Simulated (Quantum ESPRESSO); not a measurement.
# Magnetic state of EuSi2 from several starts, part 2 of 3

Does EuSi2 prefer parallel or opposed moments, or none?

Quantum ESPRESSO 7.5; PBE; plane waves with SSSP 1.3 efficiency PBE potentials, no spin-orbit coupling.

So far, absolute magnetization (μB): step 2 (run 1 (ferro +)) 6.89.

## (3) Run 2, typed as antiferro q=(0,0,1/2) +−

This order needs a doubled cell of 6 atoms. The wavevector q is in fractions of the reciprocal vectors of the crystal's primitive cell, as the cells of these inputs are built from it; moments change sign between cells as cos(2π q·R).

Input file pw.py:

```python
from ase import Atoms
from ase.calculators.espresso import Espresso, EspressoProfile

atoms = Atoms(['Eu', 'Eu', 'Si', 'Si', 'Si', 'Si'],
    cell=[[4.052, 0.0, 0.0],
         [-2.026, 3.50913494, 0.0],
         [0.0, 0.0, 8.964]],
    scaled_positions=[[0.0, 0.0, 0.0],
         [0.0, 0.0, 0.5],
         [0.33333333, 0.66666667, 0.25],
         [0.33333333, 0.66666667, 0.75],
         [0.66666667, 0.33333333, 0.25],
         [0.66666667, 0.33333333, 0.75]],
    pbc=True,
    magmoms=[7.0, -7.0, 0.0, 0.0, 0.0, 0.0])
input_data = {
    'control': {'calculation': 'scf', 'prefix': 'pwscf', 'outdir': './tmp', 'disk_io': 'nowf'},
    'system': {'ecutwfc': 50.0, 'ecutrho': 400.0, 'nbnd': 35, 'occupations': 'smearing', 'smearing': 'fd', 'degauss': 0.00367493, 'nspin': 2},
    'electrons': {'conv_thr': 1.2e-08, 'electron_maxstep': 150, 'mixing_beta': 0.3},
}
atoms.calc = Espresso(
    profile=EspressoProfile(command='mpirun -n 4 pw.x -nk 4', pseudo_dir='pseudo'),
    pseudopotentials={'Eu': 'Eu.paw.z_17.atompaw.wentzcovitch.v1.2.upf', 'Si': 'Si.pbe-n-rrkjus_psl.1.0.0.UPF'},
    input_data=input_data,
    kpts=(8, 8, 4),
    koffset=(0, 0, 0))
atoms.get_potential_energy()
energy = atoms.calc.results['free_energy']
print(f'free energy: {energy:.6f} eV')
print('site moments (muB):', atoms.get_magnetic_moments().round(3))
```

Input file espresso.pwi:

```
&CONTROL
   calculation      = 'scf'
   outdir           = './tmp'
   prefix           = 'pwscf'
   disk_io          = 'nowf'
   pseudo_dir       = 'pseudo'
/
&SYSTEM
   nbnd             = 35
   ecutwfc          = 50.0
   ecutrho          = 400.0
   occupations      = 'smearing'
   degauss          = 0.00367493
   smearing         = 'fd'
   nspin            = 2
   starting_magnetization(1) = 7.0
   starting_magnetization(2) = -7.0
   starting_magnetization(3) = 0.0
   ntyp             = 3
   nat              = 6
   ibrav            = 0
/
&ELECTRONS
   electron_maxstep = 150
   conv_thr         = 1.2e-08
   mixing_beta      = 0.3
/
&IONS
/
&CELL
/
&FCP
/
&RISM
/
ATOMIC_SPECIES
Eu  151.964 Eu.paw.z_17.atompaw.wentzcovitch.v1.2.upf
Eu1 151.964 Eu.paw.z_17.atompaw.wentzcovitch.v1.2.upf
Si  28.085 Si.pbe-n-rrkjus_psl.1.0.0.UPF

K_POINTS automatic
8 8 4  0 0 0

CELL_PARAMETERS angstrom
4.05200000000000 0.00000000000000 0.00000000000000
-2.02600000000000 3.50913494000000 0.00000000000000
0.00000000000000 0.00000000000000 8.96400000000000

ATOMIC_POSITIONS angstrom
Eu  0.0000000000 0.0000000000 0.0000000000  
Eu1 0.0000000000 0.0000000000 4.4820000000  
Si  -0.0000000203 2.3394233050 2.2410000000  
Si  -0.0000000203 2.3394233050 6.7230000000  
Si  2.0260000203 1.1697116350 2.2410000000  
Si  2.0260000203 1.1697116350 6.7230000000
```

Command:

```bash
OMP_NUM_THREADS=1 python3 pw.py > pw.log
```

Output:

```text
[banner, memory and clock lines left out]
free energy: -18108.999490 eV
site moments (muB): [ 6.668 -6.668  0.     0.     0.     0.   ]

--- espresso.pwo ---
Program PWSCF v.7.5 starts

Warning: card &CELL ignored
Warning: card &FCP ignored
Warning: card &RISM ignored

     file Eu.paw.z_17.atompaw.wentzcovitch.v1.2.upf: wavefunction(s)  6S 0P 5D 0D 4F 0F renormalized
     file Eu.paw.z_17.atompaw.wentzcovitch.v1.2.upf: wavefunction(s)  6S 0P 5D 0D 4F 0F renormalized
     Message from routine setup:
     using ibrav=0 with symmetry is DISCOURAGED, use correct ibrav instead

     bravais-lattice index     =            0
     lattice parameter (alat)  =       7.6572  a.u.
     unit-cell volume          =     860.1376 (a.u.)^3
     number of atoms/cell      =            6
     number of atomic types    =            3
     number of electrons       =        50.00
     number of Kohn-Sham states=           35
     kinetic-energy cutoff     =      50.0000  Ry
     charge density cutoff     =     400.0000  Ry
     scf convergence threshold =      1.2E-08
     mixing beta               =       0.3000
     number of iterations used =            8  plain     mixing
     Exchange-correlation= PBE
                           (   1   4   3   4   0   0   0)

     celldm(1)=   7.657170  celldm(2)=   0.000000  celldm(3)=   0.000000
     celldm(4)=   0.000000  celldm(5)=   0.000000  celldm(6)=   0.000000

     crystal axes: (cart. coord. in units of alat)
               a(1) = (   1.000000   0.000000   0.000000 )
               a(2) = (  -0.500000   0.866025   0.000000 )
               a(3) = (   0.000000   0.000000   2.212241 )

     reciprocal axes: (cart. coord. in units 2 pi/alat)
               b(1) = (  1.000000  0.577350 -0.000000 )
               b(2) = (  0.000000  1.154701  0.000000 )
               b(3) = (  0.000000 -0.000000  0.452030 )

     PseudoPot. # 1 for Eu read from file:
     Eu.paw.z_17.atompaw.wentzcovitch.v1.2.upf
     Pseudo is Projector augmented-wave + core cor, Zval = 17.0

     PseudoPot. # 2 for Eu read from file:
     Eu.paw.z_17.atompaw.wentzcovitch.v1.2.upf
     Pseudo is Projector augmented-wave + core cor, Zval = 17.0

     PseudoPot. # 3 for Si read from file:
     Si.pbe-n-rrkjus_psl.1.0.0.UPF
     Pseudo is Ultrasoft + core correction, Zval =  4.0

     atomic species   valence    mass     pseudopotential
     Eu               17.00   151.96400     Eu( 1.00)
     Eu1              17.00   151.96400     Eu( 1.00)
     Si                4.00    28.08500     Si( 1.00)

     Starting magnetic structure
     atomic species   magnetization
     Eu              0.412
     Eu1            -0.412
     Si              0.000

     24 Sym. Ops., with inversion, found

   Cartesian axes

     site n.     atom                  positions (alat units)
         1        Eu     tau(   1) = (   0.0000000   0.0000000   0.0000000  )
         2        Eu1    tau(   2) = (   0.0000000   0.0000000   1.1061204  )
         3        Si     tau(   3) = (  -0.0000000   0.5773503   0.5530602  )
         4        Si     tau(   4) = (  -0.0000000   0.5773503   1.6591807  )
         5        Si     tau(   5) = (   0.5000000   0.2886751   0.5530602  )
         6        Si     tau(   6) = (   0.5000000   0.2886751   1.6591807  )

     number of k points=    30  Fermi-Dirac smearing, width (Ry)=  0.0037
                       cart. coord. in units 2pi/alat
        k(    1) = (   0.0000000   0.0000000   0.0000000), wk =   0.0039062
        k(    2) = (   0.0000000   0.0000000   0.1130076), wk =   0.0078125
        k(    3) = (   0.0000000   0.0000000  -0.2260152), wk =   0.0039062
        k(    4) = (   0.0000000   0.1443376   0.0000000), wk =   0.0234375
        k(    5) = (   0.0000000   0.1443376   0.1130076), wk =   0.0468750
        [... 25 further k-points ...]

     Dense  grid:   116249 G-vectors     FFT dimensions: (  50,  50, 108)

     Smooth grid:    41033 G-vectors     FFT dimensions: (  36,  36,  80)

     Generating pointlists ...
     new r_m :   0.3298 (alat units)  2.5253 (a.u.) for type    1
     new r_m :   0.3298 (alat units)  2.5253 (a.u.) for type    2
     new r_m :   0.2382 (alat units)  1.8236 (a.u.) for type    3

     Initial potential from superposition of free atoms

     starting charge      49.9883, renormalised to      50.0000
     Starting wfcs are   80 randomized atomic wfcs
     Checking if some PAW data can be deallocated...

     Self-consistent Calculation

     iteration #  1     ecut=    50.00 Ry     beta= 0.30
     Davidson diagonalization with overlap
     ethr =  1.00E-02,  avg # of iterations =  2.1

     total energy              =   -1330.04165892 Ry
     estimated scf accuracy    <       1.66109235 Ry

     total magnetization       =    -0.46 Bohr mag/cell
     absolute magnetization    =    14.40 Bohr mag/cell

     iteration #  2     ecut=    50.00 Ry     beta= 0.30
     Davidson diagonalization with overlap
     ethr =  3.32E-03,  avg # of iterations = 10.2

     total energy              =   -1328.90955397 Ry
     estimated scf accuracy    <      35.61951418 Ry

     total magnetization       =    -6.56 Bohr mag/cell
     absolute magnetization    =     8.58 Bohr mag/cell

     [... further iterations left out ...]

     iteration # 18     ecut=    50.00 Ry     beta= 0.30
     Davidson diagonalization with overlap
     ethr =  1.83E-10,  avg # of iterations =  5.1

     total energy              =   -1330.98702950 Ry
     estimated scf accuracy    <       0.00000015 Ry

     total magnetization       =     0.00 Bohr mag/cell
     absolute magnetization    =    13.90 Bohr mag/cell

     iteration # 19     ecut=    50.00 Ry     beta= 0.30
     Davidson diagonalization with overlap
     ethr =  1.83E-10,  avg # of iterations =  1.6

     Magnetic moment per site  (integrated on atomic sphere of radius R)
     atom   1 (R=0.330)  charge= 15.0668  magn=  6.6679
     atom   2 (R=0.330)  charge= 15.0667  magn= -6.6678
     atom   3 (R=0.238)  charge=  1.7736  magn=  0.0000
     atom   4 (R=0.238)  charge=  1.7736  magn=  0.0000
     atom   5 (R=0.238)  charge=  1.7736  magn=  0.0000
     atom   6 (R=0.238)  charge=  1.7736  magn=  0.0000

     End of self-consistent calculation

     [... lines left out ...]
     the Fermi energy is    10.7994 ev

!    total energy              =   -1330.98702951 Ry
     estimated scf accuracy    <       0.00000001 Ry
     smearing contrib. (-TS)   =      -0.00281195 Ry
     internal energy E=F+TS    =   -1330.98421756 Ry

     The total energy is F=E-TS. E is the sum of the following terms:
     one-electron contribution =    -174.01309453 Ry
     hartree contribution      =     121.55910894 Ry
     xc contribution           =     -67.26020823 Ry
     ewald contribution        =    -297.34981660 Ry
     one-center paw contrib.   =    -913.92020713 Ry

     total magnetization       =     0.00 Bohr mag/cell
     absolute magnetization    =    13.90 Bohr mag/cell

     convergence has been achieved in  19 iterations
```

Run time: 2.8 min. Hardware: 4 MPI ranks of Intel Xeon Platinum 8488C (Sapphire Rapids), shared host; peak memory 1.8 GiB; 11 min of CPU time.

Spin moment in the atom's sphere by atom:

```csv
atom,spin moment in the atom's sphere (μB)
Eu1,6.67
Eu2,-6.67
Si3,0.00
Si4,0.00
Si5,0.00
Si6,0.00
```

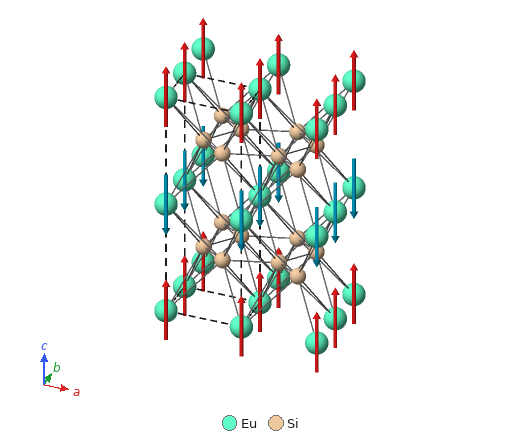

Spin moment in the atom's sphere as arrows, the longest 6.67 μB. Up and down stand for the sign. Arrows give size and sign along the axis of quantisation, drawn up and down the page. The two directions have two colours. 2×2×1 cells are drawn. Some periodic images of atoms are drawn too.

Read from the output:

- smearing term TS: 0.03826 eV
- magnetization: 0 μB
- absolute magnetization: 13.89 μB
- final state: antiferromagnetic

## (4) Run 3 (antiferro q=(0,1/2,1/2) +−)

The cell is doubled to 6 atoms to hold this order.

pw.py: that of step 3 with these lines changed.

```diff
@@ -5,10 +5,10 @@
     cell=[[4.052, 0.0, 0.0],
-         [-2.026, 3.50913494, 0.0],
-         [0.0, 0.0, 8.964]],
+         [-4.052, 7.01826987, 0.0],
+         [-2.026, 3.50913494, 4.482]],
     scaled_positions=[[0.0, 0.0, 0.0],
-         [0.0, 0.0, 0.5],
-         [0.33333333, 0.66666667, 0.25],
-         [0.33333333, 0.66666667, 0.75],
-         [0.66666667, 0.33333333, 0.25],
-         [0.66666667, 0.33333333, 0.75]],
+         [0.0, 0.5, 0.0],
+         [0.33333333, 0.08333333, 0.5],
+         [0.33333333, 0.58333333, 0.5],
+         [0.66666667, 0.91666667, 0.5],
+         [0.66666667, 0.41666667, 0.5]],
     pbc=True,
@@ -24,3 +24,3 @@
     input_data=input_data,
-    kpts=(8, 8, 4),
+    kpts=(8, 4, 8),
     koffset=(0, 0, 0))
```

Command:

```bash
OMP_NUM_THREADS=1 python3 pw.py > pw.log
```

Output:

```text
     [... lines left out ...]
free energy: -18109.010628 eV
site moments (muB): [ 6.66 -6.66  0.    0.    0.    0.  ]
--- espresso.pwo ---
Program PWSCF v.7.5 starts
     [... lines left out ...]
     number of atoms/cell      =            6
     [... lines left out ...]
     number of electrons       =        50.00
     number of Kohn-Sham states=           35
     kinetic-energy cutoff     =      50.0000  Ry
     charge density cutoff     =     400.0000  Ry
     scf convergence threshold =      1.2E-08
     [... lines left out ...]
      8 Sym. Ops., with inversion, found
     [... lines left out ...]
     number of k points=    55  Fermi-Dirac smearing, width (Ry)=  0.0037
     [... lines left out ...]
     iteration # 21     ecut=    50.00 Ry     beta= 0.30
     [... lines left out ...]
     Magnetic moment per site  (integrated on atomic sphere of radius R)
     atom   1 (R=0.330)  charge= 15.0650  magn=  6.6605
     atom   2 (R=0.330)  charge= 15.0650  magn= -6.6605
     atom   3 (R=0.238)  charge=  1.7737  magn=  0.0000
     atom   4 (R=0.238)  charge=  1.7737  magn=  0.0000
     atom   5 (R=0.238)  charge=  1.7737  magn=  0.0000
     atom   6 (R=0.238)  charge=  1.7737  magn=  0.0000
     [... lines left out ...]
     the Fermi energy is    10.8668 ev
!    total energy              =   -1330.98784812 Ry
     estimated scf accuracy    <          8.9E-10 Ry
     smearing contrib. (-TS)   =      -0.00223059 Ry
     [... lines left out ...]
     total magnetization       =     0.00 Bohr mag/cell
     absolute magnetization    =    13.86 Bohr mag/cell
     convergence has been achieved in  21 iterations
```

The job ended after 5 min (4 MPI ranks; peak memory 2 GiB; 20 min of CPU time).

Spin moment in the atom's sphere by atom:

| atom | spin moment in the atom's sphere (μB) |
| --- | --- |
| Eu1 | 6.66 |
| Eu2 | -6.66 |
| Si3 | 0.00 |
| Si4 | 0.00 |
| Si5 | 0.00 |
| Si6 | 0.00 |

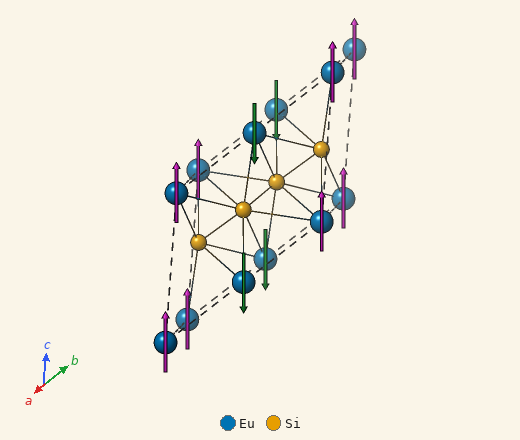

Spin moment in the atom's sphere as arrows, the longest 6.66 μB. Up and down stand for the sign. Arrows give size and sign along the axis of quantisation, drawn up and down the page. The two directions have two colours. Bonds to atoms that aren't drawn are left out. Some periodic images of atoms are drawn too.

Read from the output:

```
smearing term TS       : 0.03035 eV
magnetization          : 0 μB
absolute magnetization : 13.86 μB
final state            : antiferromagnetic
```

## (5) Start 4: antiferro q=(0,1/2,0) +−

This order needs a doubled cell of 6 atoms.

pw.py: that of step 4 with these lines changed.

```diff
@@ -6,9 +6,9 @@
          [-4.052, 7.01826987, 0.0],
-         [-2.026, 3.50913494, 4.482]],
+         [0.0, 0.0, 4.482]],
     scaled_positions=[[0.0, 0.0, 0.0],
          [0.0, 0.5, 0.0],
-         [0.33333333, 0.08333333, 0.5],
-         [0.33333333, 0.58333333, 0.5],
-         [0.66666667, 0.91666667, 0.5],
-         [0.66666667, 0.41666667, 0.5]],
+         [0.33333333, 0.33333333, 0.5],
+         [0.33333333, 0.83333333, 0.5],
+         [0.66666667, 0.16666667, 0.5],
+         [0.66666667, 0.66666667, 0.5]],
     pbc=True,
```

Command:

```bash
OMP_NUM_THREADS=1 python3 pw.py > pw.log
```

Output:

```text
     [... lines left out ...]
free energy: -18109.008876 eV
site moments (muB): [ 6.657 -6.657  0.011 -0.011 -0.011  0.011]
--- espresso.pwo ---
Program PWSCF v.7.5 starts
     [... lines left out ...]
     number of atoms/cell      =            6
     [... lines left out ...]
     number of electrons       =        50.00
     number of Kohn-Sham states=           35
     kinetic-energy cutoff     =      50.0000  Ry
     charge density cutoff     =     400.0000  Ry
     scf convergence threshold =      1.2E-08
     [... lines left out ...]
      8 Sym. Ops., with inversion, found
     [... lines left out ...]
     number of k points=    65  Fermi-Dirac smearing, width (Ry)=  0.0037
     [... lines left out ...]
     iteration # 19     ecut=    50.00 Ry     beta= 0.30
     [... lines left out ...]
     Magnetic moment per site  (integrated on atomic sphere of radius R)
     atom   1 (R=0.330)  charge= 15.0644  magn=  6.6572
     atom   2 (R=0.330)  charge= 15.0644  magn= -6.6571
     atom   3 (R=0.238)  charge=  1.7739  magn=  0.0106
     atom   4 (R=0.238)  charge=  1.7739  magn= -0.0106
     atom   5 (R=0.238)  charge=  1.7739  magn= -0.0106
     atom   6 (R=0.238)  charge=  1.7739  magn=  0.0106
     [... lines left out ...]
     the Fermi energy is    10.8611 ev
!    total energy              =   -1330.98771933 Ry
     estimated scf accuracy    <          3.2E-09 Ry
     smearing contrib. (-TS)   =      -0.00229765 Ry
     [... lines left out ...]
     total magnetization       =     0.00 Bohr mag/cell
     absolute magnetization    =    13.85 Bohr mag/cell
     convergence has been achieved in  19 iterations
```

Run time: 4.4 min. Hardware: 4 MPI ranks; peak memory 2 GiB; 18 min of CPU time.

Numbers from this step:

```yaml
smearing_term_ts: 0.03126 eV
magnetization: 0 μB
absolute_magnetization: 13.85 μB
final_state: antiferromagnetic
largest_moment: 6.657 μB
```

## (6) Run 5, typed as no spin polarisation

Input file pw.py:

```python
from ase import Atoms
from ase.calculators.espresso import Espresso, EspressoProfile

atoms = Atoms(['Eu', 'Si', 'Si'],
    cell=[[4.052, 0.0, 0.0],
         [-2.026, 3.50913494, 0.0],
         [0.0, 0.0, 4.482]],
    scaled_positions=[[0.0, 0.0, 0.0],
         [0.33333333, 0.66666667, 0.5],
         [0.66666667, 0.33333333, 0.5]],
    pbc=True)
input_data = {
    'control': {'calculation': 'scf', 'prefix': 'pwscf', 'outdir': './tmp', 'disk_io': 'nowf'},
    'system': {'ecutwfc': 50.0, 'ecutrho': 400.0, 'nbnd': 20, 'occupations': 'smearing', 'smearing': 'fd', 'degauss': 0.00367493},
    'electrons': {'conv_thr': 6e-09, 'electron_maxstep': 150, 'mixing_beta': 0.3},
}
atoms.calc = Espresso(
    profile=EspressoProfile(command='mpirun -n 4 pw.x -nk 4', pseudo_dir='pseudo'),
    pseudopotentials={'Eu': 'Eu.paw.z_17.atompaw.wentzcovitch.v1.2.upf', 'Si': 'Si.pbe-n-rrkjus_psl.1.0.0.UPF'},
    input_data=input_data,
    kpts=(8, 8, 8),
    koffset=(0, 0, 0))
atoms.get_potential_energy()
energy = atoms.calc.results['free_energy']
print(f'free energy: {energy:.6f} eV')
```

Command:

```bash
OMP_NUM_THREADS=1 python3 pw.py > pw.log
```

Output:

```text
     [... lines left out ...]
free energy: -9047.872817 eV
--- espresso.pwo ---
Program PWSCF v.7.5 starts
     [... lines left out ...]
     number of atoms/cell      =            3
     [... lines left out ...]
     number of electrons       =        25.00
     number of Kohn-Sham states=           20
     kinetic-energy cutoff     =      50.0000  Ry
     charge density cutoff     =     400.0000  Ry
     scf convergence threshold =      6.0E-09
     [... lines left out ...]
     24 Sym. Ops., with inversion, found
     [... lines left out ...]
     number of k points=    50  Fermi-Dirac smearing, width (Ry)=  0.0037
     [... lines left out ...]
     iteration # 25     ecut=    50.00 Ry     beta= 0.30
     [... lines left out ...]
     the Fermi energy is    10.7371 ev
!    total energy              =    -665.00644446 Ry
     estimated scf accuracy    <          2.0E-09 Ry
     smearing contrib. (-TS)   =      -0.01556852 Ry
     [... lines left out ...]
     convergence has been achieved in  25 iterations
```

It took 38 s on 4 MPI ranks; peak memory 0.95 GiB.

Numbers from this step:

* smearing term TS: 0.2118 eV
* final state: non-magnetic (no spin polarisation)

[end of part 2 of 3]

[Logs and program files are shortened in this print: banners, set-up blocks, solver, clock and traceback lines can be left out without a mark of their own.]

[Logs are printed without paths, hosts, clocks, repeated set-up lines and the standing remarks that a program may print on its own settings, such as how far it seeks lower states.]

[Hosts, paths, dates, database ids (printed as entryN), source tags and the programs' standing remarks are cut or masked in the printed files.]

[Where a cell is said to come from a database of computed structures, the database is the Materials Project.]
